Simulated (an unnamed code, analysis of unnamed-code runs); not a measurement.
**Where C_N puts its levels in the gap of AlN (P6_3mc)**

Aim: at which Fermi levels does C_N in AlN (P6_3mc) change its charge? The model is a cell of 96 host atoms with 1 N taken out and 1 C put in.

Program: the unnamed code. Level of theory: place-levels on LDA runs: charge-transition levels and formation energies with image-charge correction and potential alignment at the atomic sites. Results are calculated unless marked as measured.

## Step 1: Set-up

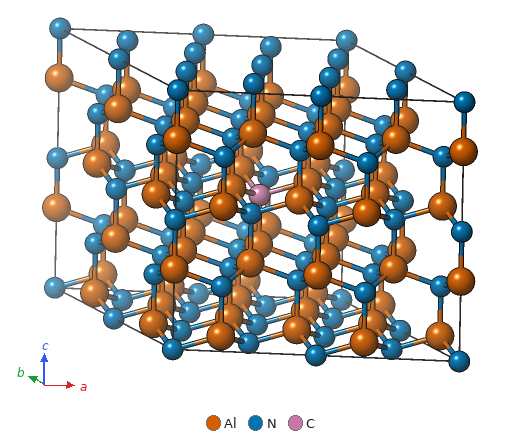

The starting structure, seen slightly off an axis (aluminium orange, nitrogen blue, carbon pink). Some periodic images of atoms are drawn too.

The cell holds 96 atoms: 48 Al, 47 N and 1 C. Its edges and angles: a = 10.700 Å, b = 10.700 Å, c = 9.887 Å, α = 90.0°, β = 90.0°, γ = 120.0°. It derives from AlN (space group P6_3mc). Nearest the centre at fractional (0.500, 0.667, 0.439): C82 at 0.00 Å, Al77 at 1.88 Å, Al30 at 1.88 Å, Al76 at 1.88 Å, Al73 at 1.89 Å, N80 at 3.05 Å, N33 at 3.05 Å, N92 at 3.05 Å.

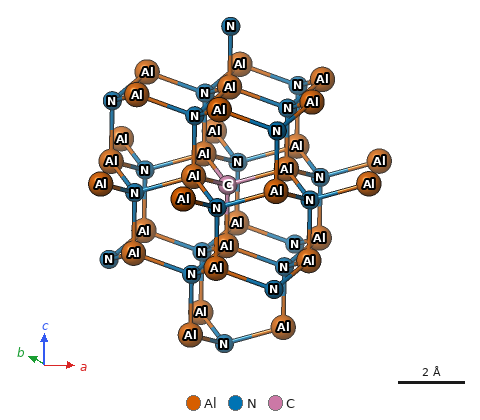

The atoms within 5 Å of the centre.

Known beforehand: the electronic dielectric constant, (4.50, 4.50, 4.73), and the static one, (8.21, 8.21, 9.77), from a response run on this crystal (DFPT, PBEsol) at that run's own cell.

The cell's shortest repeat is 9.9 Å.

## Step 2: The runs of each charge state

Levels follow from differences of total energies between charge states, each relaxed by itself.

Random displacements of about 0.05 Å break the site symmetry at the start, so that the relaxation can reach a distorted minimum if there is one. Forces are taken at the zone centre alone. The cell holds 1 electron more than the neutral one, with a uniform background that keeps it neutral on the whole.

One state's input; the others differ in charge, spin, start and seed, and in occupations where the table says so.

The input, qm1.relax_smeared/input.yaml:

```yaml
crystal:
  lattice:
    - [4.63315671, 2.67495427, 0.0]
    - [-4.63315671, 2.67495427, 0.0]
    - [0.0, 0.0, 4.94327145]
  atoms:
    - { symbol: Al, position: [0.0, 0.33333333, 0.49700755] }
    - { symbol: Al, position: [0.33333333, 0.0, 0.49700755] }
    - { symbol: Al, position: [0.66666667, 0.66666667, 0.49700755] }
    - { symbol: Al, position: [0.0, 0.66666667, 0.99700755] }
    - { symbol: Al, position: [0.33333333, 0.33333333, 0.99700755] }
    - { symbol: Al, position: [0.66666667, 0.0, 0.99700755] }
    - { symbol: "N", position: [0.0, 0.66666667, 0.37899245] }
    - { symbol: "N", position: [0.33333333, 0.33333333, 0.37899245] }
    - { symbol: "N", position: [0.66666667, 0.0, 0.37899245] }
    - { symbol: "N", position: [0.0, 0.33333333, 0.87899245] }
    - { symbol: "N", position: [0.33333333, 0.0, 0.87899245] }
    - { symbol: "N", position: [0.66666667, 0.66666667, 0.87899245] }
  supercell: [2, 2, 2]
  defects: [{ substitution: { at: 81, symbol: C } }]
total_charge: -1
basis:
  ecutwfc: 420
  xc_grid: 2
hamiltonian:
  xc: lda
kpoints:
  mp_grid: { grid: [1, 1, 1] }
scf:
  occupations: { method: fermi_dirac, width: 0.01 }
  max_iter: 60
output:
  forces: true
  charged_corrections: { epsilon: [4.5, 4.5, 4.73], static_epsilon: [8.21, 8.21, 9.77] }
relax:
  f_tol: 0.01
  max_steps: 80
  random_displacement: { amplitude: 0.05, seed: 8 }
checkpoint:
  write: "../qm1.relax_smeared.run"
  compress: false
  write_wavefunctions: true
  write_every: 100000
```

The run is started by

```console
dft run input.yaml --threads 4 --pin off --max-ram 7536MiB --backend cpu --events-out ev --progress --plain --runs-dir out
```

The run of this state that the levels use, under LDA:

The input, qm1.point/input.yaml:

```yaml
crystal:
  checkpoint: "../qm1.relax_smeared.run"
  host: checkpoint
total_charge: -1
basis:
  ecutwfc: 420
  xc_grid: 2
hamiltonian:
  xc: lda
kpoints:
  mp_grid: { grid: [1, 1, 1] }
scf:
  occupations: { method: fermi_dirac, width: 0.01 }
  max_iter: 60
output:
  forces: true
  eigenvalues: true
  charged_corrections:
    epsilon: [4.5, 4.5, 4.73]
    static_epsilon: [8.21, 8.21, 9.77]
    defect_position: [0.5, 0.666667, 0.4395]
  eigenstates: { localisation: true }
  populations: true
  band_densities: [{ bands: [v1, v1] }, { bands: [c1, c1] }]
  write_density: true
  write_potential: true
  volumetric_format: npy
  elf: true
checkpoint:
  write: "../qm1.point.run"
  compress: false
  write_wavefunctions: false
  write_every: 100000
```

Relaxations under LDA at the zone centre alone; times on 4 threads of AMD EPYC 9R45, shared host:

| charge | moment (μB) | occupations | outcome | steps | largest displacement against the far atoms (Å) | time |
| --- | --- | --- | --- | --- | --- | --- |
| 0 | 1 | fermi-dirac | converged | 10 | 0.08 | 41 s |
| −1 | 0 | fermi-dirac | converged | 5 | 0.08 | 9.8 s |

Single points under LDA at the zone centre alone; times on 4 threads of AMD EPYC 9R45, shared host:

| charge | moment (μB) | occupations | outcome | time |
| --- | --- | --- | --- | --- |
| 0 | 1 | fermi-dirac | converged | 13 s |
| −1 | 0 | fermi-dirac | converged | 3.7 s |

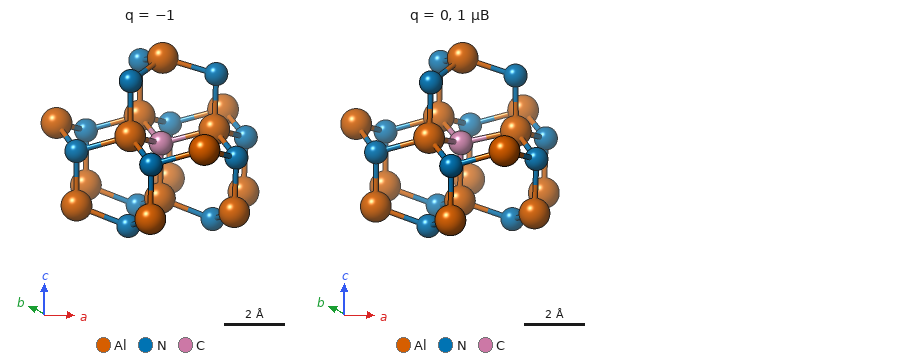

The structures near the centre after relaxation with LDA, by charge.

Distances (Å) from C82 to the nearest atoms after relaxation with LDA:

| charge | moment (μB) | 1. | 2. | 3. | 4. | 5. | 6. |
| --- | --- | --- | --- | --- | --- | --- | --- |
| −1 | 0 | Al 1.88 | Al 1.88 | Al 1.88 | Al 1.90 | Al 2.95 | N 3.07 |
| 0 | 1 | Al 1.91 | Al 1.91 | Al 1.91 | Al 2.00 | Al 2.93 | N 3.00 |

## Step 3: Levels against the band edges, LDA

A charged cell interacts with its images and the background, and its potential has another zero than the host's. place-levels removes the first by a point-charge model, screened by the static dielectric constant since the ions have relaxed around the charge, and the second by comparing potentials at atoms far from the defect.

The host is a run of the defect-free crystal in the same cutoffs, grids and k-points, so that basis and sampling errors cancel in part in the differences. Its band edges come from a run of the primitive cell that searches the zone for them. The host is run in a cell of 12 atoms on a matching mesh. Chemical potentials are energies per atom of N (N2 molecule) and C (diamond), run with the same functional and cutoff. Carbon is taken as diamond, which semilocal functionals can put about 0.1 eV an atom over graphite.

The input, levels.point.yaml:

```yaml
host:
  run: host.point.run
  levels_from: { run: edges.point.run }
states: [q0_M1.point.run, qm1.point.run]
geometry_from:
  q0_M1.point.run: q0_M1.relax_smeared.run
  qm1.point.run: qm1.relax_smeared.run
  host.point.run: host.relax.run
chemical_potentials:
  "N":
    energy: -373.57575
    dataset: "<sha256 of the dataset>"
  C:
    energy: -242.992617
    dataset: <sha256 of the dataset>
epsilon: [4.5, 4.5, 4.73]
static_epsilon: [8.21, 8.21, 9.77]
vertical:
  - { from: qm1.point.run, to: qm1.point_neutral.run }
```

The run is started by

```console
dft place-levels levels.point.yaml -- --threads 4 --pin off --max-ram 7536MiB
```

Numbers of over 12 decimals in the logs are rounded to 6 here.

Log:

```text
[... repeated set-up lines and file paths are left out, and long positions are rounded to six places ...]
(0/-1) 0.917 eV above the valence edge, 3.498 eV under the conduction edge
formation energy of charge 0: +5.570 eV with the Fermi level at the valence edge
formation energy of charge -1: +6.487 eV with the Fermi level at the valence edge
vertical -1 to 0: no energy, since no alignment is typed
  the change from vertical[0].from (qm1.point.run) to vertical[0].to (qm1.point_neutral.run): by its potential at epsilon [4.5, 4.5, 4.73] it stands at 0.500 0.667 0.453, with an rms radius of about 3.2 Å (1.5 1.5 2.5 Å across the planes of the cell's [...]
  edges by lda of host.levels_from (edges.point.run), its mesh sampled to repeats of 29.66 Å (the valence edge -0.005 eV and the conduction edge -0.003 eV from those of the host's own run), gap 4.416 eV; the host is sampled to repeats of 9.89 Å
  the defect's cells are sampled to repeats of 9.89 Å, like sampling
  charge 0: +0.000 eV for its dipole among its images, +0.000 omitted
  charge -1: -42568.5430 eV with its correction of +0.235 eV, at epsilon [8.21, 8.21, 9.77], aligned at sites: +0.0029 eV, mean over 48 atomic sites at or beyond 4.94 Å from the defect at [0.5000, 0.6667, 0.4395], with +0.000000 for the charge's moments and [...]
  of states[0] (q0_M1.point.run): its only k-point is the zone centre, where a defect's energies can be off by tenths of an eV or more: see "From the zone centre to a mesh" in the quickstart; [...]
  of states[1] (qm1.point.run): it parts from the run at its places by a charge that spreads by about 2.5 Å along one vector (1.7 Å or more is wide), by its potential at epsilon [4.5, 4.5, 4.73], taken for that of held ions (one typed too small widens it), [...]
  of vertical[0].from (qm1.point.run): its only k-point is the zone centre, where a defect's energies can be off by tenths of an eV or more: see "From the zone centre to a mesh" in the quickstart; [...]
  vertical[0].to (qm1.point_neutral.run): levels filled in part (TS 0.004 eV): its energy is of no whole electron's
  of vertical[0].to (qm1.point_neutral.run): its only k-point is the zone centre, where a defect's energies can be off by tenths of an eV or more: see "From the zone centre to a mesh" in the quickstart
```

The job ended after 0.15 s (4 threads of AMD EPYC 9R45, shared host).

Levels between the charges placed, in eV above the valence top:

|  | gap (eV) | (0/−1) |
| --- | --- | --- |
| LDA | 4.42 | 0.92 |

Corrections by state:

| charge | moment (μB) | image terms and alignment (eV) | band filling (eV) | ε used | over the lowest of its charge, as the program ranks them, band filling apart (eV) |
| --- | --- | --- | --- | --- | --- |
| 0 | 1.0 | 0.000 | - | - | 0.000 |
| −1 | 0.0 | 0.235 | - | principal values (8.21, 8.21, 9.77) | 0.000 |

The charged structures listed were also run neutral, and place-levels reads from each pair, by the potential or the spins, how wide the charge is by which they differ; that can be the carrier of either run.

| charge | rms radius (Å) | spread where it is widest against the cell (Å) | wide from (Å) | reading |
| --- | --- | --- | --- | --- |
| −1 | 3.2 | 2.49 | 1.71 | wide |

The neutral runs of these pairs need not share the spin of the lowest neutral state, and very wide values only mean spread over the cell.

From the program's caveats on the states, each cut to its opening words:

- charge 0 (1 μB), −1: its only k-point is the zone centre, where a defect's energies can be off by tenths of an eV or more
- charge 0 (1 μB): it set out from the moments of a save, which an earlier run chose
- charge −1: it parts from the run at its places by a charge that spreads by about 2.5 Å along one vector (1.7 Å or more is wide), by its potential at epsilon [4.5, 4.5, [...]

The host's formation energy from the elements is -1.699 eV per atom; it sets how far the chemical potentials can move.

Limit set by the element alone; other compounds of these elements are not counted. Chemical potentials from the elements' reference states: Al 0.00 eV, N -3.40 eV, C 0.00 eV. Formation energy by charge state (Al-rich; gap 4.42 eV):

| charge | at valence top (eV) | at conduction bottom (eV) | correction included (eV) |
| --- | --- | --- | --- |
| 0 | 2.17 | 2.17 | 0.00 |
| −1 | 3.09 | -1.33 | 0.23 |

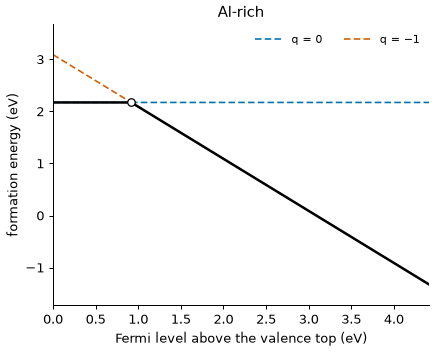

Formation energy against Fermi level; the thick line follows the lowest charge state and circles mark the transition levels.

Limit set by the element alone; other compounds of these elements are not counted. Chemical potentials from the elements' reference states: N 0.00 eV, Al -3.40 eV, C 0.00 eV. Formation energy by charge state (N-rich; gap 4.42 eV):

| charge | at valence top (eV) | at conduction bottom (eV) | correction included (eV) |
| --- | --- | --- | --- |
| 0 | 5.57 | 5.57 | 0.00 |
| −1 | 6.49 | 2.07 | 0.23 |

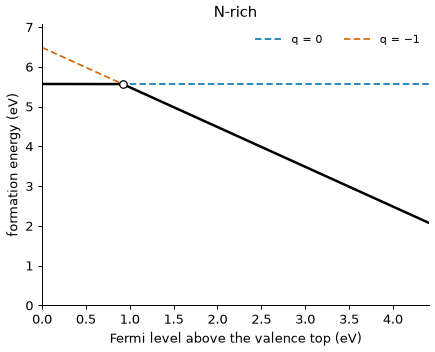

Formation energy against Fermi level; the thick line follows the lowest charge state and circles mark the transition levels.

## Step 4: Outcome

```
gap of the host                                                          : 4.42 eV (LDA)
level (0/minus 1)                                                        : 0.92 eV above the valence top
lowest of the charges placed, just above the valence top (0.02 eV)       : 0
lowest of the charges placed, just below the conduction bottom (0.02 eV) : −1
lowest formation energy at mid-gap of the charges run, Al-rich           : 0.88 eV
lowest formation energy at mid-gap of the charges run, N-rich            : 4.28 eV
```

**Reading.** Of the charges placed (−1 and 0), the lowest changes at 0.92 eV (0/−1) above the valence top, in a gap of 4.42 eV. Charges above 0 and below −1 were not placed, so these runs say nothing of levels that involve them. States placed: 0 at 1 μB; −1 at 0 μB. Other spin states or structures, where not listed, weren't placed. C is taken at its element; compounds, which aren't counted here, bound the chemical potentials and would shift these formation energies. Keep in mind: sampling at the zone centre alone can move energies of charged and open-shell states by tenths of an eV or more in cells of this size; LDA makes the gap too small and tends to spread out bound carriers; where a gas molecule sets a chemical potential or the host's formation energy, its binding is uncorrected.

[Logs are printed without paths, hosts, clocks, repeated set-up lines and the standing remarks that a program may print on its own settings, such as how far it seeks lower states.]

[Hosts, paths, dates, database ids (printed as entryN), source tags and the programs' standing remarks are cut or masked in the printed files.]

[Where a table of states has a column of steps, it counts the stored structures, which are thinned; the runs took as many ionic steps or more.]

[A defect's name tells the site on which it was built; relaxed atoms can leave that site.]

[For some hosts the program warned that the k-mesh of the response run may be too coarse for force constants and the static dielectric constant; such warnings are not shown here.]
